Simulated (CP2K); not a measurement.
**CH4O (methanol) at revPBE-D3(BJ)/TZV2P-MOLOPT-PBE-GTH (core potential)**

Aim: the vertical ionisation energy of CH4O (methanol) at revPBE-D3(BJ)/TZV2P-MOLOPT-PBE-GTH (core potential), from 2 runs. 

Program for the calculation: CP2K 2026.2.

**Measured values to compare with.**

NIST CCCBDB quotes, for the gas: vertical ionisation energy 10.96 eV; dipole moment 1.7 D.

The results are compared with them further down.

## (1) The system as given

The species is CH4O (6 atoms), meant as a singlet with charge 0. As SMILES, `CO`. The coordinates come from a PBE0-D4/def2-TZVP relaxation.

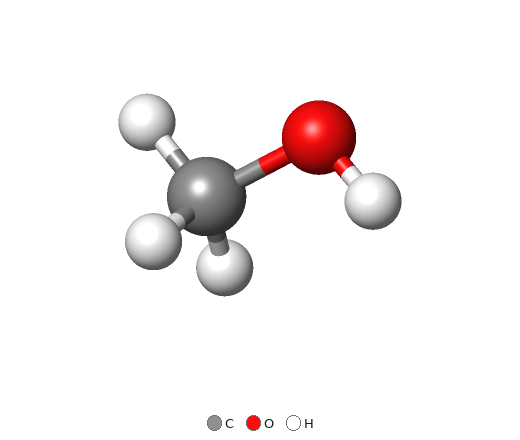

The structure, seen from a chosen angle (carbon grey, oxygen red, hydrogen white).

## (2) The energy at revPBE-D3(BJ)/TZV2P-MOLOPT-PBE-GTH (core potential)

File mol.inp:

```
&GLOBAL
  PROJECT_NAME mol
  RUN_TYPE ENERGY
  PRINT_LEVEL MEDIUM
&END

&FORCE_EVAL
  METHOD QS
  &DFT
    BASIS_SET_FILE_NAME BASIS_MOLOPT_UZH
    POTENTIAL_FILE_NAME POTENTIAL_UZH
    &QS
      METHOD GPW
      EPS_DEFAULT 1.0E-10
    &END
    &MGRID
      CUTOFF 400
      REL_CUTOFF 50
      NGRIDS 4
    &END
    &POISSON
      PERIODIC NONE
      POISSON_SOLVER MULTIPOLE
    &END
    &SCF
      SCF_GUESS ATOMIC
      EPS_SCF 1.0E-06
      MAX_SCF 100
      ADDED_MOS 10
      &DIAGONALIZATION
        ALGORITHM STANDARD
      &END
      &MIXING
        METHOD PULAY_MIXING
        ALPHA 0.2
        NBUFFER 8
      &END
    &END
    &XC
      &XC_FUNCTIONAL
        &PBE
          PARAMETRIZATION REVPBE
        &END
      &END
      &VDW_POTENTIAL
        POTENTIAL_TYPE PAIR_POTENTIAL
        &PAIR_POTENTIAL
          TYPE DFTD3(BJ)
          PARAMETER_FILE_NAME dftd3.dat
          REFERENCE_FUNCTIONAL revPBE
          R_CUTOFF 15
        &END
      &END
    &END
    &PRINT
      &MOMENTS
        PERIODIC F
        REFERENCE COM
        MAX_MOMENT 1
      &END
      &MO ON
        ENERGIES T
        OCCUPATION_NUMBERS T
        NDIGITS 6
        &EACH
          QS_SCF 0
        &END
        ADD_LAST NUMERIC
      &END
      &HIRSHFELD OFF
      &END
    &END
  &END
  &SUBSYS
    &CELL
      ABC 8.7 9 9.2
      PERIODIC NONE
    &END
    &COORD
      SCALED T
      C    0.48902874   0.47583889   0.46537500
      O    0.48022414   0.53405000   0.60730978
      H    0.39979885   0.39128333   0.45611413
      H    0.60020115   0.42292778   0.44325543
      H    0.46784483   0.56048333   0.38192935
      H    0.55805172   0.60871667   0.61807065
    &END
    &KIND C
      BASIS_SET TZV2P-MOLOPT-PBE-GTH-q4
      POTENTIAL GTH-PBE-q4
    &END
    &KIND O
      BASIS_SET TZV2P-MOLOPT-PBE-GTH-q6
      POTENTIAL GTH-PBE-q6
    &END
    &KIND H
      BASIS_SET TZV2P-MOLOPT-PBE-GTH-q1
      POTENTIAL GTH-PBE-q1
    &END
  &END
&END
```

The run is started by

```console
$ OMP_NUM_THREADS=1 cp2k.psmp mol.inp > mol.out
```

Standard output:

```text
CP2K| version string:                                       CP2K version 2026.2
[...]
 GLOBAL| Method name                                                        CP2K
[...]
 GLOBAL| Run type                                                         ENERGY
[...]
 DFT| Spin restricted Kohn-Sham (RKS) calculation                            RKS
 DFT| Multiplicity                                                             1
[...]
 DFT| Charge                                                                   0
[...]
 FUNCTIONAL| PBE:
[...]
 QS| Method:                                                                 GPW
[...]
 QS| Density cutoff [a.u.]:                                                200.0
[...]
 QS| Relative density cutoff [a.u.]:                                        25.0
[...]
                             - Atoms:                                          6
[...]
                             - Spherical basis functions:                    114
[...]
 Number of electrons:                                                         14
[...]
     1 NoMix/Diag. 0.20E+00    1.3     0.77695414       -23.8324630441 -2.38E+01
[...]
    17 Pulay/Diag. 0.20E+00    1.7     0.00000054       -24.1246820330 -2.51E-07
  *** SCF run converged in    17 steps ***
[...]
  Overlap energy of the core charge distribution:               0.00000088333432
  Self energy of the core charge distribution:                -60.49859656694942
  Core Hamiltonian energy:                                     18.17353970058861
  Hartree energy:                                              24.95862887865227
  Exchange-correlation energy:                                 -6.75286199544530
  Dispersion energy:                                           -0.00539293314347
  Total energy:                                               -24.12468203296299
[...]
                     Mulliken Population Analysis
 #  Atom  Element  Kind  Atomic population                           Net charge
       1     C        1          3.691751                              0.308249
       2     O        2          6.368175                             -0.368175
       3     H        3          0.976986                              0.023014
       4     H        3          1.014747                             -0.014747
       5     H        3          1.014660                             -0.014660
       6     H        3          0.933681                              0.066319
 # Total charge                             14.000000                 -0.000000
[...]
  Dipole moment [Debye]
    X=  0.1048438E+01 Y=  0.4873618E+00 Z= -0.1057548E+01  Total=      1.5668927
 ENERGY| Total FORCE_EVAL ( QS ) energy [hartree]            -24.124682032962991
[...]
```

Wall time 30 s (1 thread of Arm Neoverse N1, shared host); peak memory 1.1 GiB.

## (3) The doublet cation at the same level

File molecule.xyz:

```xyz
6

C     -0.088400    -0.207400    -0.275700
O     -0.165000     0.316500     1.030100
H     -0.864700    -0.968400    -0.360900
H      0.878800    -0.683600    -0.479200
H     -0.272700     0.554400    -1.043400
H      0.512100     0.988500     1.129100
```

File job.inp:

```
&GLOBAL
 PROJECT job
 RUN_TYPE ENERGY
 PRINT_LEVEL MEDIUM
&END
&FORCE_EVAL
 METHOD QUICKSTEP
 &DFT
  BASIS_SET_FILE_NAME BASIS_MOLOPT_UZH
  POTENTIAL_FILE_NAME POTENTIAL_UZH
  CHARGE 1
  MULTIPLICITY 2
  UKS T
  &QS
   METHOD GPW
   EPS_DEFAULT 1.0E-10
  &END
  &MGRID
   CUTOFF 400
   REL_CUTOFF 50
   NGRIDS 4
  &END
  &POISSON
   PERIODIC NONE
   POISSON_SOLVER MULTIPOLE
  &END
  &SCF
   SCF_GUESS ATOMIC
   EPS_SCF 1.0E-06
   MAX_SCF 40
   &OT
    MINIMIZER DIIS
    PRECONDITIONER FULL_ALL
   &END
   &OUTER_SCF
    EPS_SCF 1.0E-06
    MAX_SCF 5
   &END
  &END
  &XC
   &XC_FUNCTIONAL
    &PBE
     PARAMETRIZATION REVPBE
    &END
   &END
   &VDW_POTENTIAL
    POTENTIAL_TYPE PAIR_POTENTIAL
    &PAIR_POTENTIAL
     TYPE DFTD3(BJ)
     PARAMETER_FILE_NAME dftd3.dat
     REFERENCE_FUNCTIONAL revPBE
     R_CUTOFF 15
    &END
   &END
  &END
  &PRINT
   &MOMENTS
    PERIODIC F
    REFERENCE COM
    MAX_MOMENT 1
   &END
   &MO_CUBES
    NLUMO 5
    NHOMO -1
    WRITE_CUBE F
   &END
   &HIRSHFELD OFF
   &END
  &END
 &END
 &SUBSYS
  &CELL
   ABC 8.7 9 9.2
   PERIODIC NONE
  &END
  &TOPOLOGY
   COORD_FILE_NAME molecule.xyz
   COORD_FILE_FORMAT XYZ
   &CENTER_COORDINATES
   &END
  &END
  &KIND C
   BASIS_SET TZV2P-MOLOPT-PBE-GTH-q4
   POTENTIAL GTH-PBE-q4
  &END
  &KIND O
   BASIS_SET TZV2P-MOLOPT-PBE-GTH-q6
   POTENTIAL GTH-PBE-q6
  &END
  &KIND H
   BASIS_SET TZV2P-MOLOPT-PBE-GTH-q1
   POTENTIAL GTH-PBE-q1
  &END
 &END
&END
```

The run is started by

```console
$ OMP_NUM_THREADS=1 cp2k.psmp -i job.inp > job.out 2>&1
```

Standard output, cut to the lines that bear on the results:

```text
CP2K| version string:                                       CP2K version 2026.2
[...]
 GLOBAL| Method name                                                        CP2K
[...]
 GLOBAL| Run type                                                         ENERGY
[...]
 DFT| Spin unrestricted (spin-polarized) Kohn-Sham calculation               UKS
 DFT| Multiplicity                                                             2
[...]
 DFT| Charge                                                                   1
[...]
 FUNCTIONAL| PBE:
[...]
 QS| Method:                                                                 GPW
[...]
 QS| Density cutoff [a.u.]:                                                200.0
[...]
 QS| Relative density cutoff [a.u.]:                                        25.0
[...]
                             - Atoms:                                          6
[...]
                             - Spherical basis functions:                    114
[...]
 Number of electrons:                                                          7
[...]
     1 OT DIIS     0.15E+00    2.3     0.08907614       -21.6766849140 -2.17E+01
[...]
     4 OT DIIS     0.15E+00    2.5     0.00000050       -23.7364227745 -9.77E-10
  *** SCF run converged in     4 steps ***
[...]
  Overlap energy of the core charge distribution:               0.00000088333434
  Self energy of the core charge distribution:                -60.49859656694942
  Core Hamiltonian energy:                                     17.72433308035354
  Hartree energy:                                              25.43636388717378
  Exchange-correlation energy:                                 -6.39313112528542
  Dispersion energy:                                           -0.00539293313838
  Total energy:                                               -23.73642277451156
[...]
                     Mulliken Population Analysis
 #  Atom  Element  Kind  Atomic population (alpha,beta) Net charge  Spin moment
       1     C        1         1.852012     1.784958     0.363030     0.067054
       2     O        2         3.306819     2.620695     0.072487     0.686124
       3     H        3         0.437394     0.442484     0.120122    -0.005090
[...]
  Dipole moment [Debye]
    X=  0.1478087E+01 Y=  0.7113005E+00 Z= -0.1446307E+01  Total=      2.1868908
[...]
 HOMO - LUMO gap [eV] :    1.720376
 ENERGY| Total FORCE_EVAL ( QS ) energy [hartree]            -23.736422774511560
[...]
```

Run time: 1.9 min. Hardware: 1 thread of Arm Neoverse N1, shared host; peak memory 0.85 GiB.

## (4) Outcome

At revPBE-D3(BJ)/TZV2P-MOLOPT-PBE-GTH (core potential):

| quantity | value |
| --- | --- |
| singlet CH4O: total energy | -24.12468 Eh |
| singlet CH4O: dipole moment | 1.57 D |
| singlet CH4O: HOMO energy | -6.18 eV |
| singlet CH4O: LUMO energy | 0.58 eV |
| singlet CH4O: HOMO–LUMO gap | 6.77 eV |
| singlet CH4O: dispersion energy | -14.16 kJ/mol |
| doublet cation: total energy | -23.73642 Eh |
| doublet cation: HOMO energy (highest over α and β) | -16.58 eV |
| doublet cation: LUMO energy (lowest over α and β) | -14.86 eV |
| doublet cation: dispersion energy | -14.16 kJ/mol |
| doublet cation: ⟨S²⟩ | 0.753 |
| vertical ionisation energy (to the doublet cation) | 10.565 eV |

**Reading.** Removing an electron at fixed nuclei costs 10.57 eV (244 kcal/mol). The negative HOMO energy of the first species, 6.18 eV, lies 4.38 eV below that difference. The measured vertical value is 10.96 eV (NIST CCCBDB): this level is 0.39 eV (4 %) too low. At revPBE-D3(BJ)/TZV2P-MOLOPT-PBE-GTH: Experiment gives 1.70 D for the dipole moment (NIST CCCBDB), so the computed value is 0.13 D (8 %) too low.
